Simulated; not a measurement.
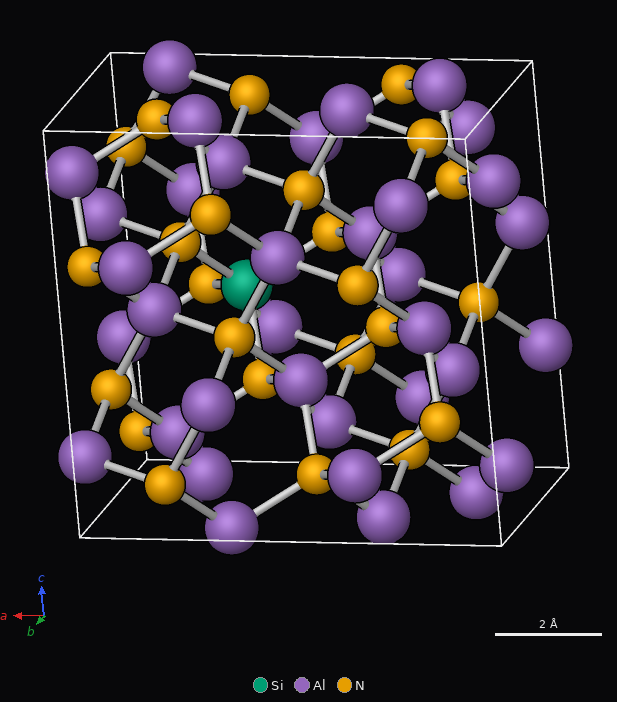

The input geometry (ball-and-stick view of the cell of the calculation, seen at an oblique angle). An atom can appear more than once, as a periodic image. Near neighbours in the periodic cell (some may lie outside the picture): Si has 4 N at 1.90 to 1.91 Å; Al has 4 N at 1.90 to 1.91 Å; N has 3 Al at 1.90 to 1.91 Å and 1 Si at 1.90 to 1.91 Å; N has 4 Al at 1.90 to 1.91 Å.

## Al23SiN24: geometry relaxation (part 1 of 4)

Al23SiN24 (defect cell, 48 atoms in the cell), computed with DFT PBE, scalar-relativistic, plane waves, PAW, spin-polarised.

The structure derives from a Materials Project entry. It belongs to a series of runs on one base structure; here: Si on a Al site (b), charge +0, atoms relaxed at the host's cell.

**What the program printed**
```
Engine: dft, aarch64-unknown-linux-gnu
Pseudopotentials: kind: paw
Pseudopotential: Si, paw, valence charge 4, recommended cutoff 420 eV (normal), Si.paw
Pseudopotential: Al, paw, valence charge 3, recommended cutoff 420 eV (normal), Al.paw
Pseudopotential: N, paw, valence charge 5, recommended cutoff 420 eV (normal), N.paw
Functional definition: PBE
  parameter kappa = 0.804
  parameter beta = 0.06672455060314922
  exchange = pbe_x(kappa = kappa, mu = beta*pi^2/3)
  correlation = pbe_c(beta = beta)
Crystal: 48 atoms, lattice volume = 510.967 Å³
Basis set: ecut = 420 eV, 9983 PW (Γ), exchange–correlation on 108×108×108 points (8 copies of the dense FFT grid, shifted against one another)
Bands: 145, of which v1, the nominal top of the filled ones, is band 97 counted from 1 (96 counted from 0)
Symmetry: 3 space group operations
Space group: R3 (ITA 146), of the structure as read, at distance tolerance 8.0e-5 Å
Magnetic group: BNS 146.10 (UNI 1240), of the structure as read, at distance tolerance 8.0e-5 Å
k-points: 2 of 8 (time reversal used)
Non-local potential: Si, projectors of the file, l = 0: 2, l = 1: 2, l = 2: 2
Non-local potential: Al, projectors of the file, l = 0: 2, l = 1: 2, l = 2: 1
Non-local potential: N, projectors of the file, l = 0: 2, l = 1: 2, l = 2: 1
PAW form: soft (Blöchl's): semilocal exchange-correlation on the pseudo side does not see the compensation charge
PAW one-centre angular grid: Si, 110 points (default); XC on 64 Gauss nodes
PAW one-centre angular grid: Al, 110 points (default); XC on 64 Gauss nodes
PAW one-centre angular grid: N, 110 points (default); XC on 64 Gauss nodes
Initial density: superposition of atomic densities (chi_scale 0.1, normalization cell, long waves kept (reshape's long-wave potential 0.01 eV rms))
Starting moments: Σ|m| = 1 μB on 5 of 48 sites
Initial wavefunctions: pseudopotential atomic-orbital guess
Functional: x = pbe(κ = 0.804, μ = 0.2195149727645171), c = pbe(β = 0.06672455060314922)
SCF iter   1: F=—  HF=-22310.203598 eV  |F-HF|=—  |Δ(HF+E_count)|=         —  Δρ=6.87e-2 (↑6.74e-2 ↓6.87e-2)  dr2=1.17e2  dr2_m=6.29e-2  M=0.500 μB ∫|m|=0.529 μB  β_m=0.30  ethr=3.10e-3  ⟨swp⟩=6.0  Hψ=2261  notcnv=0  defer=106
preconditioner: auto → Resta (q_TF=auto, 2.320 Å⁻¹)  ε∞=3.6  [insulator: Δε(μ)=0.045 eV  Ē_g=14.061 eV  σ=0.010 eV  W_gap=0.67  n_scr=98 (ndim 8)  ℏωp=22.8 eV  f_vac=0.000  D(μ)=38.57/eV (n_scr^D=436)  ε∞_Penn≈3.6]
spin=Collinear: Resta preconditioning applied to the charge; magnetization (m = ρ↑ − ρ↓) channel mixes plain (no charge-response kernel on spin).
SCF iter   2: F=—  HF=-22283.491095 eV  |F-HF|=—  |Δ(HF+E_count)|=    2.67e1  Δρ=3.24e-2 (↑3.14e-2 ↓3.24e-2)  dr2=2.64e1  dr2_m=2.89e-2  M=0.500 μB ∫|m|=0.519 μB  β_m=0.30  ethr=3.10e-3  ⟨swp⟩=2.8  Hψ=1081  notcnv=0  defer=175
SCF iter   3: F=—  HF=-22276.935166 eV  |F-HF|=—  |Δ(HF+E_count)|=    6.56e0  Δρ=1.72e-2 (↑1.72e-2 ↓1.70e-2)  dr2=2.89e0  dr2_m=1.98e-2  M=0.378 μB ∫|m|=0.392 μB  β_m=0.30  ethr=3.10e-3  ⟨swp⟩=2.8  Hψ=1071  notcnv=0  defer=169
SCF iter   4: F=—  HF=-22276.589154 eV  |F-HF|=—  |Δ(HF+E_count)|=   3.46e-1  Δρ=2.90e-3 (↑2.47e-3 ↓2.90e-3)  dr2=1.21e-1  dr2_m=9.38e-3  M=0.500 μB ∫|m|=0.508 μB  β_m=0.30  ethr=1.50e-3  ⟨swp⟩=2.0  Hψ=497  notcnv=0  defer=169
SCF iter   5: F=—  HF=-22276.609359 eV  |F-HF|=—  |Δ(HF+E_count)|=   2.02e-2  Δρ=1.65e-3 (↑1.65e-3 ↓1.65e-3)  dr2=1.40e-2  dr2_m=5.45e-3  M=0.496 μB ∫|m|=0.504 μB  β_m=0.30  ethr=6.29e-5  ⟨swp⟩=2.5  Hψ=772  notcnv=0  defer=169
SCF iter   6: F=—  HF=-22276.622765 eV  |F-HF|=—  |Δ(HF+E_count)|=   1.34e-2  Δρ=8.96e-4 (↑8.96e-4 ↓8.82e-4)  dr2=2.09e-3  dr2_m=3.24e-3  M=0.498 μB ∫|m|=0.505 μB  β_m=0.30  ethr=7.27e-6  ⟨swp⟩=2.8  Hψ=1056  notcnv=0  defer=169
SCF iter   7: F=—  HF=-22276.624918 eV  |F-HF|=—  |Δ(HF+E_count)|=   2.15e-3  Δρ=6.86e-4 (↑6.20e-4 ↓6.86e-4)  dr2=5.38e-4  dr2_m=1.91e-3  M=0.500 μB ∫|m|=0.507 μB  β_m=0.30  ethr=1.08e-6  ⟨swp⟩=2.0  Hψ=785  notcnv=0  defer=169
Mixer restart at iter 7: flushing history
spin-set hold released at iteration 7 (site moments contracting): the magnetisation degrees of freedom join the quasi-Newton model from the next iteration; the mixer history was flushed
SCF iter   8: F=—  HF=-22276.625870 eV  |F-HF|=—  |Δ(HF+E_count)|=   9.52e-4  Δρ=5.18e-4 (↑4.87e-4 ↓5.18e-4)  dr2=2.42e-4  dr2_m=1.14e-3  M=0.500 μB ∫|m|=0.508 μB  β_m=0.65  ethr=2.79e-7  ⟨swp⟩=2.0  Hψ=772  notcnv=0  defer=169
SCF iter   9: F=—  HF=-22276.627466 eV  |F-HF|=—  |Δ(HF+E_count)|=   1.60e-3  Δρ=7.77e-5 (↑5.48e-5 ↓7.77e-5)  dr2=2.04e-5  dr2_m=1.68e-5  M=0.500 μB ∫|m|=0.514 μB  β_m=0.67  ethr=1.25e-7  ⟨swp⟩=3.0  Hψ=1126  notcnv=0  defer=169
SCF iter  10: F=—  HF=-22276.627495 eV  |F-HF|=—  |Δ(HF+E_count)|=   2.96e-5  Δρ=2.44e-5 (↑2.44e-5 ↓1.52e-5)  dr2=1.68e-6  dr2_m=1.53e-6  M=0.500 μB ∫|m|=0.515 μB  β_m=0.75  ethr=8.10e-9  ⟨swp⟩=22.8  Hψ=6152  notcnv=0
SCF iter  11: F=—  HF=-22276.627499 eV  |F-HF|=—  |Δ(HF+E_count)|=   3.88e-6  Δρ=6.00e-6 (↑6.00e-6 ↓5.77e-6)  dr2=2.02e-7  dr2_m=1.32e-7  M=0.500 μB ∫|m|=0.515 μB  β_m=0.86  ethr=8.69e-10  ⟨swp⟩=9.8  Hψ=3812  notcnv=0
SCF iter  12: F=-22276.627499 eV  HF=-22276.627500 eV  |F-HF|=1.64e-8  |Δ(HF+E_count)|=   4.77e-7  Δρ=2.17e-6 (↑2.17e-6 ↓1.80e-6)  dr2=5.26e-8  dr2_m=7.47e-9  M=0.500 μB ∫|m|=0.516 μB  ethr=1.04e-10  ⟨swp⟩=9.0  Hψ=3353  notcnv=0
SCF 1 converged in 12 iterations: F = -22276.627499 eV  dr2 = 5.26e-8
  greatest PAW one-centre occupation: 0.798 electrons in one spin orbital (limit 2), on the N atom at site 24 (counted from 0), in its partial waves of l = 0
relax step   1: F+E_penalty+E_count = -22276.62749949 eV  Δ(F+E_penalty+E_count) = +0.000e0 eV  max|allowed force component| = 1.602e0 eV/Å  Δτ_max = 0.0000 Å  (12 SCF iters, dr2 threshold 1.56e-5 eV, accepted)
Initial density: handed on by an earlier stage of this run
Starting moments: Σ|m| = 1 μB on 5 of 48 sites; this step starts from the density that it was given
Initial wavefunctions: those handed on with the density
iter 1 solved again at ethr=1.46e-5 eV; its pass at ethr=3.10e-3 eV (dr2=2.81e-2 eV) is discarded
SCF iter   1: F=—  HF=-22276.843274 eV  |F-HF|=—  |Δ(HF+E_count)|=         —  Δρ=1.29e-3 (↑1.29e-3 ↓1.18e-3)  dr2=3.00e-2  dr2_m=2.23e-3  M=0.470 μB ∫|m|=0.504 μB  β_m=0.30  ethr=1.46e-5  ⟨swp⟩=2.2  Hψ=1420  notcnv=0  defer=169
preconditioner: auto → Resta (q_TF=auto, 2.320 Å⁻¹)  ε∞=4.1  [insulator: Δε(μ)=0.022 eV  Ē_g=12.970 eV  σ=0.010 eV  W_gap=0.88  n_scr=98 (ndim 8)  ℏωp=22.8 eV  f_vac=0.000  D(μ)=8.38/eV (n_scr^D=44)  ε∞_Penn≈4.1]
spin=Collinear: Resta preconditioning applied to the charge; magnetization (m = ρ↑ − ρ↓) channel mixes plain (no charge-response kernel on spin).
SCF iter   2: F=—  HF=-22276.840001 eV  |F-HF|=—  |Δ(HF+E_count)|=   3.27e-3  Δρ=9.14e-4 (↑9.14e-4 ↓8.37e-4)  dr2=1.35e-2  dr2_m=1.27e-3  M=0.478 μB ∫|m|=0.516 μB  β_m=0.61  ethr=1.46e-5  ⟨swp⟩=2.0  Hψ=723  notcnv=0  defer=169
SCF iter   3: F=—  HF=-22276.838683 eV  |F-HF|=—  |Δ(HF+E_count)|=   1.32e-3  Δρ=2.56e-4 (↑2.56e-4 ↓1.36e-4)  dr2=7.54e-4  dr2_m=6.26e-5  M=0.494 μB ∫|m|=0.547 μB  β_m=0.64  ethr=6.98e-6  ⟨swp⟩=2.5  Hψ=807  notcnv=0  defer=169
iter 4 did not close the SCF: its close was put off for a magnetic moment that had not settled (scf_convergence_deferred on its scf_iter line)
SCF iter   4: F=-22276.838708 eV  HF=-22276.838711 eV  |F-HF|=3.39e-6  |Δ(HF+E_count)|=   2.79e-5  Δρ=7.73e-5 (↑7.73e-5 ↓6.37e-5)  dr2=7.44e-5  dr2_m=6.17e-6  M=0.496 μB ∫|m|=0.557 μB  β_m=0.72  ethr=5.18e-8  ⟨swp⟩=18.0  Hψ=5337  notcnv=0
iter 5 did not close the SCF: its close was put off for a magnetic moment that had not settled (scf_convergence_deferred on its scf_iter line)
SCF iter   5: F=-22276.838729 eV  HF=-22276.838728 eV  |F-HF|=8.35e-7  |Δ(HF+E_count)|=   1.68e-5  Δρ=2.02e-5 (↑1.62e-5 ↓2.02e-5)  dr2=4.26e-6  dr2_m=5.00e-7  M=0.498 μB ∫|m|=0.562 μB  β_m=0.82  ethr=3.85e-8  ⟨swp⟩=10.2  Hψ=4125  notcnv=0
SCF iter   6: F=-22276.838730 eV  HF=-22276.838730 eV  |F-HF|=6.88e-7  |Δ(HF+E_count)|=   2.49e-6  Δρ=1.09e-5 (↑1.09e-5 ↓7.58e-6)  dr2=1.44e-6  dr2_m=5.95e-8  M=0.498 μB ∫|m|=0.564 μB  ethr=2.21e-9  ⟨swp⟩=7.5  Hψ=3601  notcnv=0
SCF 2 converged in 6 iterations: F = -22276.838730 eV  dr2 = 1.44e-6
[... from here on the iterations of each SCF are left out, up to the last one ...]
relax step   2: F+E_penalty+E_count = -22276.83872953 eV  Δ(F+E_penalty+E_count) = -2.112e-1 eV  max|allowed force component| = 1.423e0 eV/Å  Δτ_max = 0.0319 Å  (6 SCF iters, dr2 threshold 1.00e-4 eV, accepted)
preconditioner: auto → Resta (q_TF=auto, 2.320 Å⁻¹)  ε∞=4.1  [insulator: Δε(μ)=0.020 eV  Ē_g=13.029 eV  σ=0.010 eV  W_gap=0.83  n_scr=98 (ndim 8)  ℏωp=22.8 eV  f_vac=0.000  D(μ)=13.21/eV (n_scr^D=86)  ε∞_Penn≈4.1]
spin=Collinear: Resta preconditioning applied to the charge; magnetization (m = ρ↑ − ρ↓) channel mixes plain (no charge-response kernel on spin).
SCF 3 converged in 7 iterations: F = -22276.377420 eV  dr2 = 4.63e-6
relax step   3: F+E_penalty+E_count = -22276.37742003 eV  Δ(F+E_penalty+E_count) = +4.613e-1 eV  max|allowed force component| = 4.147e0 eV/Å  Δτ_max = 0.1921 Å  (7 SCF iters, dr2 threshold 1.00e-4 eV, rejected (line search))
preconditioner: auto → Resta (q_TF=auto, 2.320 Å⁻¹)  ε∞=4.1  [insulator: Δε(μ)=0.018 eV  Ē_g=13.002 eV  σ=0.010 eV  W_gap=0.80  n_scr=98 (ndim 8)  ℏωp=22.8 eV  f_vac=0.000  D(μ)=15.06/eV (n_scr^D=92)  ε∞_Penn≈4.1]
spin=Collinear: Resta preconditioning applied to the charge; magnetization (m = ρ↑ − ρ↓) channel mixes plain (no charge-response kernel on spin).
the starting moments were not kept: 1 of 5 ended reversed and 4 kept their direction, counting a site from 0.1 of the cell's largest site moment. The largest reversed, site 24 (counted from 0, in the order of the report's site_moments_mub), started with +0.2 μB and closes at -2.6e-3 μB in its sphere.
SCF 4 converged in 11 iterations: F = -22277.084107 eV  dr2 = 1.01e-9
relax step   4: F+E_penalty+E_count = -22277.08410721 eV  Δ(F+E_penalty+E_count) = -2.454e-1 eV  max|allowed force component| = 5.007e-1 eV/Å  Δτ_max = 0.0618 Å  (11 SCF iters, accepted)
preconditioner: auto → Kerker (q_TF=auto, 2.320 Å⁻¹)  [metal: Δε(μ)=0.009 eV  Ē_g=12.998 eV  σ=0.010 eV  W_gap=0.50  n_scr=98 (ndim 8)  ℏωp=22.8 eV  f_vac=0.000  D(μ)=22.54/eV (n_scr^D=202)]
spin=Collinear: Kerker preconditioning applied to the charge; magnetization (m = ρ↑ − ρ↓) channel mixes plain (no charge-response kernel on spin).
preconditioner: auto → Resta (q_TF=auto, 2.320 Å⁻¹)  ε∞=4.1  [insulator: Δε(μ)=0.010 eV  Ē_g=12.998 eV  σ=0.010 eV  W_gap=0.52  n_scr=98 (ndim 8)  ℏωp=22.8 eV  f_vac=0.000  D(μ)=21.93/eV (n_scr^D=196)  ε∞_Penn≈4.1]
spin=Collinear: Resta preconditioning applied to the charge; magnetization (m = ρ↑ − ρ↓) channel mixes plain (no charge-response kernel on spin).
the starting moments were not kept: 1 of 5 ended reversed and 4 kept their direction, counting a site from 0.1 of the cell's largest site moment. The largest reversed, site 24 (counted from 0, in the order of the report's site_moments_mub), started with +0.2 μB and closes at -3.4e-3 μB in its sphere.
SCF 5 converged in 6 iterations: F = -22277.104643 eV  dr2 = 1.86e-6
relax step   5: F+E_penalty+E_count = -22277.10464330 eV  Δ(F+E_penalty+E_count) = -2.054e-2 eV  max|allowed force component| = 4.065e-2 eV/Å  Δτ_max = 0.0300 Å  (6 SCF iters, dr2 threshold 3.10e-5 eV, accepted)
preconditioner: auto → Resta (q_TF=auto, 2.320 Å⁻¹)  ε∞=4.1  [insulator: Δε(μ)=0.057 eV  Ē_g=12.997 eV  σ=0.010 eV  W_gap=1.00  n_scr=98 (ndim 8)  ℏωp=22.8 eV  f_vac=0.000  D(μ)=0.01/eV (n_scr^D=0)  ε∞_Penn≈4.1]
spin=Collinear: Resta preconditioning applied to the charge; magnetization (m = ρ↑ − ρ↓) channel mixes plain (no charge-response kernel on spin).
the starting moments were not kept: 1 of 5 ended reversed and 4 kept their direction, counting a site from 0.1 of the cell's largest site moment. The largest reversed, site 24 (counted from 0, in the order of the report's site_moments_mub), started with +0.2 μB and closes at -4.2e-3 μB in its sphere.
SCF 6 converged in 7 iterations: F = -22277.100035 eV  dr2 = 1.28e-8
relax step   6: F+E_penalty+E_count = -22277.10003483 eV  Δ(F+E_penalty+E_count) = +4.608e-3 eV  max|allowed force component| = 1.471e-1 eV/Å  Δτ_max = 0.0125 Å  (7 SCF iters, rejected (line search))
SCF iter   1: F=—  HF=-22277.106318 eV  |F-HF|=—  |Δ(HF+E_count)|=         —  Δρ=4.13e-4 (↑4.08e-4 ↓4.13e-4)  dr2=3.51e-3  dr2_m=5.52e-6  M=0.500 μB ∫|m|=0.564 μB  β_m=0.30  ethr=1.69e-5  ⟨swp⟩=3.0  Hψ=1128  notcnv=0  defer=172
preconditioner: auto → Resta (q_TF=auto, 2.320 Å⁻¹)  ε∞=4.1  [insulator: Δε(μ)=0.035 eV  Ē_g=12.997 eV  σ=0.010 eV  W_gap=0.99  n_scr=98 (ndim 8)  ℏωp=22.8 eV  f_vac=0.000  D(μ)=1.27/eV (n_scr^D=0)  ε∞_Penn≈4.1]
spin=Collinear: Resta preconditioning applied to the charge; magnetization (m = ρ↑ − ρ↓) channel mixes plain (no charge-response kernel on spin).
SCF iter   2: F=—  HF=-22277.105746 eV  |F-HF|=—  |Δ(HF+E_count)|=   5.72e-4  Δρ=2.54e-4 (↑2.50e-4 ↓2.54e-4)  dr2=1.32e-3  dr2_m=3.29e-6  M=0.500 μB ∫|m|=0.563 μB  β_m=0.50  ethr=1.82e-6  ⟨swp⟩=1.0  Hψ=668  notcnv=0  defer=172
SCF iter   3: F=—  HF=-22277.105454 eV  |F-HF|=—  |Δ(HF+E_count)|=   2.92e-4  Δρ=8.28e-5 (↑8.28e-5 ↓8.23e-5)  dr2=1.23e-4  dr2_m=5.89e-7  M=0.500 μB ∫|m|=0.563 μB  β_m=0.60  ethr=6.85e-7  ⟨swp⟩=3.0  Hψ=811  notcnv=0  defer=172
SCF iter   4: F=—  HF=-22277.105447 eV  |F-HF|=—  |Δ(HF+E_count)|=   6.35e-6  Δρ=1.96e-5 (↑1.96e-5 ↓1.79e-5)  dr2=6.62e-6  dr2_m=7.34e-8  M=0.500 μB ∫|m|=0.562 μB  β_m=0.79  ethr=6.35e-8  ⟨swp⟩=2.2  Hψ=745  notcnv=0  defer=172
SCF iter   5: F=—  HF=-22277.105901 eV  |F-HF|=—  |Δ(HF+E_count)|=   4.54e-4  Δρ=6.30e-6 (↑6.30e-6 ↓6.19e-6)  dr2=8.26e-7  dr2_m=5.23e-9  M=0.500 μB ∫|m|=0.562 μB  β_m=0.73  ethr=3.43e-9  ⟨swp⟩=2.0  Hψ=700  notcnv=0  defer=172
iter 6 did not close the SCF: its close was put off for a magnetic moment that had not settled (scf_convergence_deferred on its scf_iter line)
SCF iter   6: F=-22277.105901 eV  HF=-22277.105901 eV  |F-HF|=7.83e-9  |Δ(HF+E_count)|=   9.59e-8  Δρ=2.15e-6 (↑2.15e-6 ↓1.96e-6)  dr2=8.71e-8  dr2_m=1.67e-9  M=0.500 μB ∫|m|=0.562 μB  β_m=0.82  ethr=5.18e-11  ⟨swp⟩=15.0  Hψ=4438  notcnv=0
SCF iter   7: F=-22277.105901 eV  HF=-22277.105901 eV  |F-HF|=1.79e-9  |Δ(HF+E_count)|=   1.68e-8  Δρ=5.60e-7 (↑5.60e-7 ↓5.34e-7)  dr2=6.81e-9  dr2_m=9.62e-11  M=0.500 μB ∫|m|=0.562 μB  ethr=4.51e-11  ⟨swp⟩=5.0  Hψ=2832  notcnv=0
the starting moments were not kept: 1 of 5 ended reversed and 4 kept their direction, counting a site from 0.1 of the cell's largest site moment. The largest reversed, site 24 (counted from 0, in the order of the report's site_moments_mub), started with +0.2 μB and closes at -4.2e-3 μB in its sphere.
SCF 7 converged in 7 iterations: F = -22277.105901 eV  dr2 = 6.81e-9
relax step   7: F+E_penalty+E_count = -22277.10590125 eV  Δ(F+E_penalty+E_count) = -1.258e-3 eV  max|allowed force component| = 1.695e-2 eV/Å  Δτ_max = 0.0063 Å  (7 SCF iters, accepted)
```

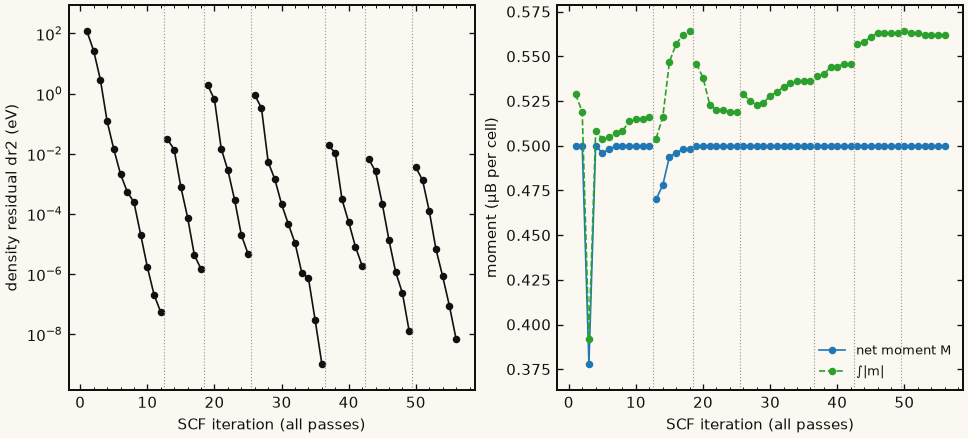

Convergence of the self-consistent field: density residual dr2 and magnetic moment against the SCF iteration. The dotted lines part the SCF passes of the relaxation: geometry steps, rejected trials and re-solves on a re-selected basis. The 7 passes take 6 to 12 iterations each, 56 in all. The net moment starts and ends at 0.5 μB per cell.

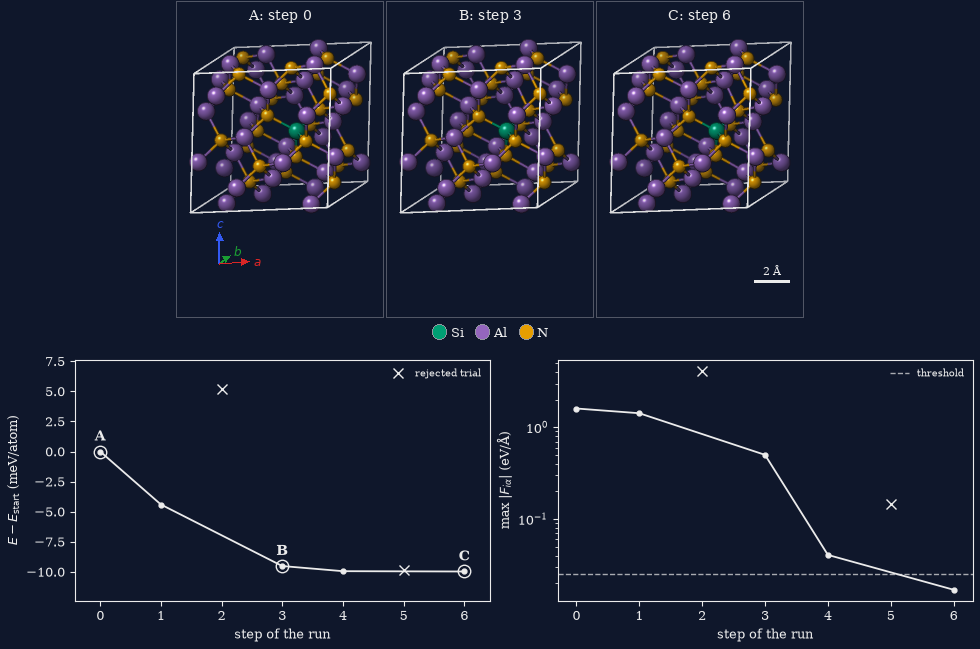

Frames of the relaxation (ball-and-stick view of the cell of the calculation, seen slightly off an axis) above the curves, on which the letters mark them (the first geometry is step 0 here and step 1 in the log).

A run of the PBE relaxation behind this (48 atoms in its input) took 2.8 min on 4 threads of Arm Neoverse V1, with a peak memory of 1.6 GiB. Launch command: `dft run input.yaml --threads 4 --pin off --max-ram 6144MiB --backend cpu --events-out ev --progress --plain --runs-dir out`. The machine was shared, and the program was a development build.
